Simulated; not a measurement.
**A series of single points on ZnSe**

System: ZnSe (2 atoms in the cell).
Method: DFT LDA, scalar-relativistic, plane waves, PAW, PAW set soft_1, no spin polarisation.

The 6 runs differ only in the geometry, by an even scaling of the cell at fixed fractional positions. The structure derives from an entry of the Crystallography Open Database.

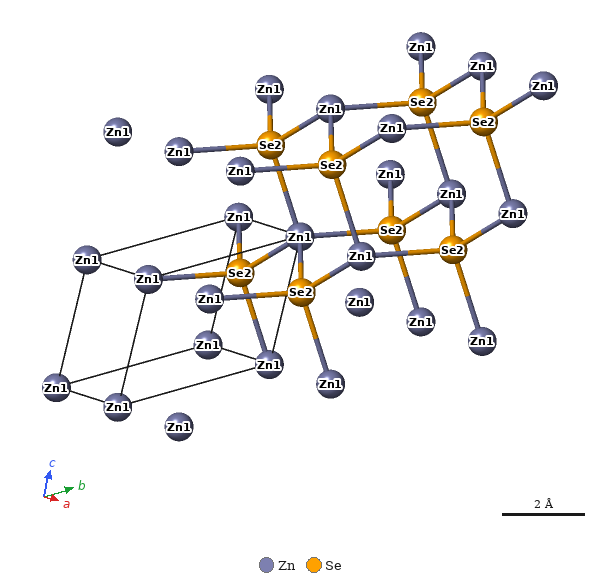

Figure 1. The structure of run 4 (ball-and-stick view of the cell of the calculation, repeated 2 × 2 × 2, seen slightly off an axis; atoms are numbered from 1 in the order of the input).

**Input of run 4**
```yaml
crystal:
  lattice:
    - [0.0, 2.7836096652, 2.7836096652]
    - [2.7836096652, 0.0, 2.7836096652]
    - [2.7836096652, 2.7836096652, 0.0]
  atoms:
    - { symbol: Zn, position: [0.004544459, -0.004544459, -0.004544459] }
    - { symbol: Se, position: [0.7462376476, 0.7537623524, 0.7537623524] }
basis:
  ecutwfc: 520.0
kpoints:
  mp_grid: { grid: [8, 8, 8] }
hamiltonian:
  xc: lda
  pseudopotentials: { kind: paw, paw: { folder: soft_1 } }
scf:
  occupations: { method: gaussian, width: 0.05 }
output:
  forces: true
  stress: true
  eigenvalues: true
```

Command:
```bash
dft run input.yaml --threads 1 --pin off --max-ram 2048MiB --backend cpu --events-out ev --progress --plain --runs-dir out
```

Lattice vectors (Å) and fractional positions of run 4:
```
   0.000000    2.783610    2.783610
   2.783610    0.000000    2.783610
   2.783610    2.783610    0.000000
Zn  0.004544 -0.004544 -0.004544
Se  0.746238  0.753762  0.753762
```

Run 5 differs from it as follows:
```diff
-    - [0.0, 2.7836096652, 2.7836096652]
-    - [2.7836096652, 0.0, 2.7836096652]
-    - [2.7836096652, 2.7836096652, 0.0]
+    - [0.0, 2.8300959466, 2.8300959466]
+    - [2.8300959466, 0.0, 2.8300959466]
+    - [2.8300959466, 2.8300959466, 0.0]
```

**Results, with one run withheld**

| run | volume per atom (Å³) | free energy per atom, from the lowest run given (meV) | pressure (GPa) | gap on the mesh (eV) |
| --- | --- | --- | --- | --- |
| 1 | 19.991 | 30.46 | 6.56 | 1.53 |
| 2 | 20.506 | 13.35 | 4.14 | 1.41 |
| 3 | 21.036 | 3.32 | 1.97 | 1.30 |
| 4 | 21.569 | 0.00 | 0.07 | 1.20 |
| 5 | 22.667 | ? | ? | ? |
| 6 | 23.227 | 24.25 | −4.43 | 0.90 |

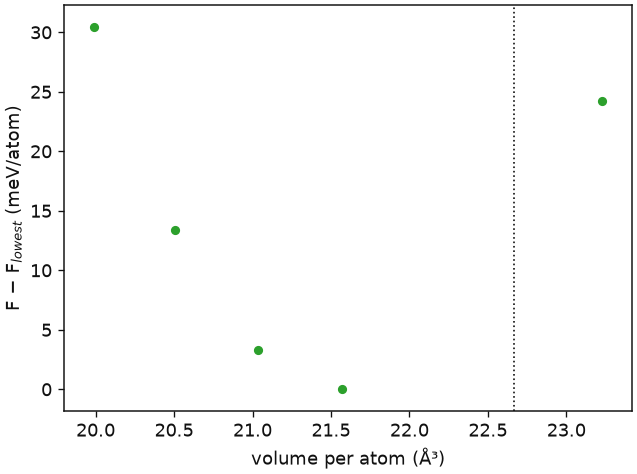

Figure 2. Free energy per atom of the runs given; the dotted line marks run 5.

What should run 5 give?

A cubic polynomial in V^(−2/3) (the Birch–Murnaghan form), fitted to the 5 runs given, misses them by under 0.01 meV per atom. With x = V^(−2/3) − 0.13047 Å⁻², it reads F = 1.4576 + 1959.1 x + 6.5843e+05 x² + 1.3402e+06 x³ (meV per atom). At run 5 it gives 10.98 meV per atom, and the run itself gives 10.99. The slope of the fit gives a pressure −dF/dV of −3.12 GPa there, and the run prints −3.12 GPa. The fit has its minimum at 21.589 Å³ per atom, where V d²F/dV² gives 71.6 GPa. Cell shape and fractional positions are held, so this is the stiffness under even scaling; the relaxed bulk modulus wasn't computed. The gap on the mesh goes, without turning, from 1.53 eV in run 1 to 0.90 eV in run 6; run 5 has 0.99 eV. These are gaps of this functional on this mesh, which can miss the band edges; they aren't the measured gap.

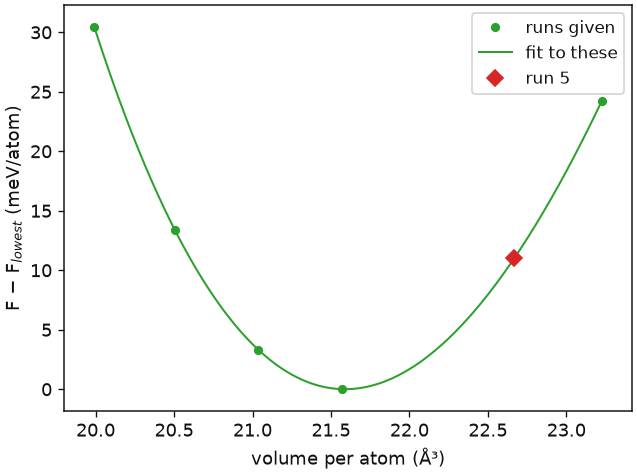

Figure 3. The fit and the withheld run.

**Output, shortened to warnings, some set-up lines, iterations and results (run 5)**
```
Warning: [file] the record states the generating functional pbe (its physics header spells it `PBE`), which answers neither for hamiltonian.xc's functional nor for the lda family's — results may be inconsistent (PPs are generated against a specific XC)
Warning: [file] the record states the generating functional pbe (its physics header spells it `PBE`), which answers neither for hamiltonian.xc's functional nor for the lda family's — results may be inconsistent (PPs are generated against a specific XC)
Basis set: ecut = 520 eV, 1243 PW (Γ)
Symmetry: 4 space group operations
k-points: 95 of 512 (time reversal used)
Initial density: superposition of atomic densities (chi_scale 0.1, normalization cell, long waves kept (reshape's long-wave potential 0.00 eV rms))
[...]
SCF iter   1: F=—  HF=-8631.194772 eV  |F-HF|=—  |Δ(HF+E_count)|=         —  Δρ=5.97e-2  dr2=1.03e0  ethr=3.10e-3  ⟨swp⟩=6.0  Hψ=9670  notcnv=0
SCF iter   2: F=—  HF=-8630.929674 eV  |F-HF|=—  |Δ(HF+E_count)|=   2.65e-1  Δρ=2.53e-2  dr2=1.88e-1  ethr=3.10e-3  ⟨swp⟩=3.0  Hψ=3955  notcnv=0
SCF iter   3: F=—  HF=-8630.841475 eV  |F-HF|=—  |Δ(HF+E_count)|=   8.82e-2  Δρ=1.15e-2  dr2=3.13e-2  ethr=6.70e-4  ⟨swp⟩=2.1  Hψ=3617  notcnv=0
SCF iter   4: F=—  HF=-8630.833809 eV  |F-HF|=—  |Δ(HF+E_count)|=   7.67e-3  Δρ=2.91e-3  dr2=2.09e-3  ethr=1.12e-4  ⟨swp⟩=2.0  Hψ=3610  notcnv=0
SCF iter   5: F=—  HF=-8630.834304 eV  |F-HF|=—  |Δ(HF+E_count)|=   4.95e-4  Δρ=1.04e-3  dr2=3.83e-4  ethr=7.48e-6  ⟨swp⟩=2.0  Hψ=2943  notcnv=0
SCF iter   6: F=—  HF=-8630.834357 eV  |F-HF|=—  |Δ(HF+E_count)|=   5.33e-5  Δρ=6.35e-5  dr2=1.14e-6  ethr=1.37e-6  ⟨swp⟩=2.0  Hψ=3039  notcnv=0
SCF iter   7: F=—  HF=-8630.834357 eV  |F-HF|=—  |Δ(HF+E_count)|=   3.21e-8  Δρ=3.24e-5  dr2=4.16e-7  ethr=3.57e-10  ⟨swp⟩=7.2  Hψ=10148  notcnv=0
SCF iter   8: F=-8630.834357 eV  HF=-8630.834357 eV  |F-HF|=2.11e-8  |Δ(HF+E_count)|=   2.00e-7  Δρ=1.13e-5  dr2=3.02e-8  ethr=3.57e-10  ⟨swp⟩=3.0  Hψ=7154  notcnv=0
SCF 1 converged in 8 iterations: F = -8630.834357 eV  dr2 = 3.02e-8
SCF converged after 8 iterations
Free energy (F): -8630.834357 eV
Harris-Foulkes:  -8630.834357 eV  (|F-HF|=2.11e-8)
Internal energy: -8630.834357 eV  (E = F + TS)
E sigma→0 (E₀):  -8630.834357 eV
Fermi energy:    6.817139 eV
--- Per-component energies (eV) ---
  E_band       = -399.777672
  E_kinetic    = 259.056889
  E_local      = -4844.528598  (includes V_loc(G=0)·N_el)
  E_nonlocal   = 472.587043
  E_hartree    = 2236.517794
  E_xc         = -162.371663
  E_vxc        = -142.036810  (∫ρ·V_xc dr)
  E_paw        = -3871.648507  (= ΣΔE_a)
  E_vpaw       = -617.899567  (= ΣTr[D̂ρ^β])
  E_aug_tail   = 0.000087  (compensation charges beyond the density's cutoff)
  E_ewald      = -2724.221906
  E_core_change = 3.774503  (= ΣΔE_core)
  E_smearing   = -0.000000  (= −TS)
  E_closure    = -0.000000  (closes the sum)
  Σ components = -8630.834357   (vs F -8630.834357, Δ=0.00e0)
--- Forces (eV/Å), atoms counted from 1 ---
  atom   1  Zn     0.24683952     0.00000000     0.00000000
  atom   2  Se    -0.24684447    -0.00000000    -0.00000000
  max |Σ_I F_I| component: 4.95e-6 eV/Å
--- Stress (GPa, compression-positive) ---
       -3.157419       0.000000      -0.000000
       -0.000000      -3.107047       0.753186
       -0.000000       0.753186      -3.107047
  P = ⅓ Tr σ = -3.1238 GPa (-31.238 kbar)
```

Warnings of the run: the PAW datasets were made with another functional.

Time and hardware: 6 timed runs behind this (LDA single point; inputs of 2 atoms) needed 19 to 26 s of wall time each (median 20 s), on one thread of Arm Neoverse N1. The hosts were shared, and the program was a development build.
